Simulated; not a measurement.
# Run report: RbAu, single-point calculation

The run: single-point calculation of RbAu (R3m, 2 atoms in the cell). Method and program: DFT, r2SCAN, PAW with the program's default frozen-core files, scalar-relativistic; levels at fixed fractional wave vectors of a strained or displaced cell, no spin polarisation.

The structure derives from an entry of the Crystallography Open Database. It belongs to a series of runs on one base structure; here: atom 1 moved by [0.01, 0.01, 0.01] Å, PAW files. Figures and captions count atoms from 1; the log counts them from 0 in places.

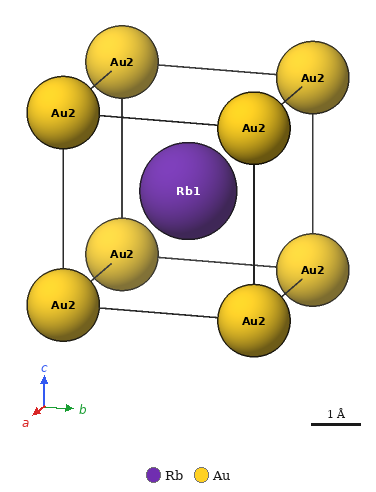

*The structure (spheres-only view of the cell of the calculation, seen slightly off an axis; atoms are numbered from 1 in the order of the input).*

## Results in brief

- outcome: converged
- space group (tolerance 0.01 Å): R3m (160)
- electrons treated: 28
- free energy: −16442.1062 eV
- Fermi energy: 7.111 eV
- gap on the k-point mesh: 0.53 eV
- pressure: 0.02 GPa
- largest force (length of the vector): 0.019 eV/Å
- hardware: 1 thread of Arm Neoverse V2, 24 GiB of memory available, shared host
- wall time: 10 s
- peak memory: 0.45 GiB

## Notes

Spin–orbit coupling is left out, which matters for Au.

## The input
```yaml
crystal:
  lattice:
    - [4.098, 0.0, 0.0]
    - [0.0, 4.098, 0.0]
    - [0.0, 0.0, 4.098]
  atoms:
    - { symbol: Rb, position: [0.502440214739, 0.502440214739, 0.502440214739] }
    - { symbol: Au, position: [0.0, 0.0, 0.0] }
kpoints:
  mp_grid: { grid: [6, 6, 6] }
scf:
  occupations: { method: fixed }
  convergence: { dr2_threshold: 1.0e-10 }
hamiltonian:
  xc: r2scan
  pseudopotentials: { kind: paw }
output:
  forces: true
  stress: true
  eigenstates:
    kpoints:
      - [0.0, 0.0, 0.0]
      - [0.0, 0.0, 0.5]
      - [0.0, 0.5, 0.0]
      - [0.5, 0.0, 0.0]
      - [0.5, 0.5, 0.5]
      - [-0.5, -0.5, 0.0]
      - [-0.5, 0.0, -0.5]
      - [0.0, -0.5, -0.5]
  eigenvalues: true
```

Launch command:
```bash
dft run input.yaml --threads 1 --pin off --max-ram 3072MiB --backend cpu --events-out ev --progress --plain --runs-dir out
```

## The program's output
```
Engine: dft, aarch64-unknown-linux-gnu
Pseudopotentials: kind: paw
Pseudopotential: Rb, paw, valence charge 9, recommended cutoff 500 eV (meta_gga), Rb.paw
Pseudopotential: Au, paw, valence charge 19, recommended cutoff 500 eV (meta_gga), Au.paw
Functional definition: r2SCAN
  parameter k0 = 0.174
  parameter k1 = 0.065
  parameter a1 = 4.9479
  exchange = r2scan_x(k0 = k0, k1 = k1, a1 = a1)
  correlation = r2scan_c
Crystal: 2 atoms, lattice volume = 68.820 Å³
Basis set: ecut = 500 eV, 1743 PW (Γ), exchange–correlation on 120×120×120 points (64 copies of the dense FFT grid, shifted against one another)
Bands: 18, of which v1, the nominal top of the filled ones, is band 14 counted from 1 (13 counted from 0)
Symmetry: 6 space group operations
Space group: R3m (ITA 160), of the structure as read, at distance tolerance 4.1e-5 Å
k-points: 32 of 216 (time reversal used)
Non-local potential: Rb, projectors of the file, l = 0: 3, l = 1: 2, l = 2: 2
Non-local potential: Au, projectors of the file, l = 0: 3, l = 1: 2, l = 2: 2, l = 3: 1
PAW form: soft (Blöchl's): semilocal exchange-correlation on the pseudo side does not see the compensation charge
PAW frozen core: Rb, regenerated for the run's functional (the file was generated under x = pbe(κ = 0.804, μ = 0.2195149727645171), c = pbe(β = 0.06672455060314922))
PAW frozen core: Au, regenerated for the run's functional (the file was generated under x = pbe(κ = 0.804, μ = 0.2195149727645171), c = pbe(β = 0.06672455060314922))
PAW one-centre angular grid: Rb, 302 points (default); XC on 160 Gauss nodes
PAW one-centre angular grid: Au, 590 points (default); XC on 160 Gauss nodes
Initial density: superposition of atomic densities (neutral atoms: chi_scale 0, normalization atom), corrected by the library's trained network
Initial wavefunctions: pseudopotential atomic-orbital guess
Functional: x = r2scan, c = r2scan; τ floored in thin density (d = 2e-4 eV/Å³)
SCF iter   1: F=—  HF=-16442.103544 eV  |F-HF|=—  |Δ(HF+E_count)|=         —  Δρ=8.22e-3  dr2=6.99e-2  dr2_τ=2.43e-2  ethr=1.77e-3  ⟨swp⟩=4.9  Hψ=2465  notcnv=0  defer=61
preconditioner: auto → Resta (q_TF=auto, 2.349 Å⁻¹)  ε∞=4.5  [insulator: Δε(μ)=0.604 eV  Ē_g=10.182 eV  n_scr=18 (ndim 8)  ℏωp=19.0 eV  f_vac=0.018  ε∞_Penn≈4.5]
SCF iter   2: F=—  HF=-16442.106254 eV  |F-HF|=—  |Δ(HF+E_count)|=   2.71e-3  Δρ=2.68e-3  dr2=4.76e-3  dr2_τ=2.15e-3  ethr=2.50e-4  ⟨swp⟩=2.1  Hψ=1077  notcnv=0  defer=61
SCF iter   3: F=—  HF=-16442.106182 eV  |F-HF|=—  |Δ(HF+E_count)|=   7.16e-5  Δρ=1.29e-3  dr2=1.01e-3  dr2_τ=8.81e-5  ethr=1.70e-5  ⟨swp⟩=2.5  Hψ=840  notcnv=0  defer=63
SCF iter   4: F=—  HF=-16442.106188 eV  |F-HF|=—  |Δ(HF+E_count)|=   5.68e-6  Δρ=2.30e-4  dr2=3.91e-5  dr2_τ=2.09e-6  ethr=3.60e-6  ⟨swp⟩=2.0  Hψ=1091  notcnv=0  defer=63
SCF iter   5: F=—  HF=-16442.106203 eV  |F-HF|=—  |Δ(HF+E_count)|=   1.50e-5  Δρ=5.17e-5  dr2=1.82e-6  dr2_τ=1.57e-7  ethr=1.39e-7  ⟨swp⟩=3.0  Hψ=1049  notcnv=0  defer=58
SCF iter   6: F=—  HF=-16442.106198 eV  |F-HF|=—  |Δ(HF+E_count)|=   4.50e-6  Δρ=9.86e-6  dr2=8.89e-8  dr2_τ=1.06e-8  ethr=6.50e-9  ⟨swp⟩=2.0  Hψ=863  notcnv=0  defer=12
SCF iter   7: F=—  HF=-16442.106199 eV  |F-HF|=—  |Δ(HF+E_count)|=   4.49e-8  Δρ=1.85e-6  dr2=1.95e-9  dr2_τ=2.77e-10  ethr=3.17e-10  ⟨swp⟩=2.9  Hψ=985  notcnv=0  defer=12
SCF iter   8: F=-16442.106199 eV  HF=-16442.106199 eV  |F-HF|=5.82e-11  |Δ(HF+E_count)|=   2.65e-9  Δρ=3.20e-7  dr2=5.78e-11  dr2_τ=1.07e-11  ethr=1.00e-12  ⟨swp⟩=7.2  Hψ=3570  notcnv=0
SCF 1 converged in 8 iterations: F = -16442.106199 eV  dr2 = 5.78e-11
  greatest PAW one-centre occupation: 1.002 electrons in one spin orbital (limit 2), on the Au atom at site 1 (counted from 0), in its partial waves of l = 0
NSCF: frozen V_eff on 8 k-points
SCF converged after 8 iterations
Free energy (F): -16442.106199 eV
Harris-Foulkes:  -16442.106199 eV  (|F-HF|=5.82e-11)
Internal energy: -16442.106199 eV  (E = F + TS)
E sigma→0 (E₀):  -16442.106199 eV
Fermi energy:    7.110553 eV
--- Per-component energies (eV) ---
  E_band       = -512.870385
  E_kinetic    = 802.524608
  E_local      = -3474.153850  (includes V_loc(G=0)·N_el)
  E_nonlocal   = 246.523126
  E_hartree    = 1378.315615
  E_xc         = -343.232331
  E_vxc        = -459.728816  (∫ρ·V_xc dr)
  E_paw        = -12366.612100  (= ΣΔE_a)
  E_vpaw       = -415.048836  (= ΣTr[D̂ρ^β])
  E_aug_tail   = 0.000737  (compensation charges beyond the density's cutoff)
  E_vtau       = 30.381145  (kinetic-family band-sum trace: ∫τ·v_τ [+ j·A + Jᵃ·Aᵃ] dr)
  E_ewald      = -2685.148752
  E_core_change = -0.323251  (= ΣΔE_core)
  E_smearing   = -0.000000  (= −TS)
  E_closure    = 0.000000  (closes the sum)
  Σ components = -16442.106199   (vs F -16442.106199, Δ=0.00e0)
--- Forces (eV/Å), atoms counted from 1 ---
  atom   1  Rb    -0.01116351    -0.01116351    -0.01116351
  atom   2  Au     0.01114683     0.01114683     0.01114683
  max |Σ_I F_I| component: 1.67e-5 eV/Å
--- Stress (GPa, compression-positive) ---
        0.018252       0.001015       0.001015
        0.001015       0.018252       0.001015
        0.001015       0.001015       0.018252
  P = ⅓ Tr σ = 0.0183 GPa (0.183 kbar)
--- Band table (eV; the first three rows and the last of 32) ---
  k-point 0: bands = ["-98.9826", "-49.8522", "-49.8522", "-49.8522", "-20.9721", "-4.3901", "-4.3901", "-4.3901", "3.1818", "3.9505", "3.9505", "4.4523", "4.4524", "4.4524", "12.1541", "12.1541", "13.8218", "13.8228"]
  k-point 1: bands = ["-98.9826", "-49.8525", "-49.8522", "-49.8522", "-20.9665", "-4.5021", "-4.3837", "-4.3837", "3.5098", "3.9745", "4.0692", "4.4351", "4.4352", "4.4610", "11.1165", "12.1441", "13.3500", "13.3509"]
  k-point 2: bands = ["-98.9826", "-49.8529", "-49.8522", "-49.8522", "-20.9553", "-4.7132", "-4.3707", "-4.3707", "4.0232", "4.0458", "4.4021", "4.4021", "4.4784", "4.6649", "8.9682", "12.1223", "12.6666", "12.6673"]
  k-point 31: bands = ["-98.9826", "-49.8531", "-49.8531", "-49.8531", "-20.9092", "-4.6691", "-4.6691", "-4.6691", "4.2784", "4.2784", "4.2785", "4.7199", "4.7199", "7.1106", "9.0260", "9.0260", "9.0266", "15.8429"]
```
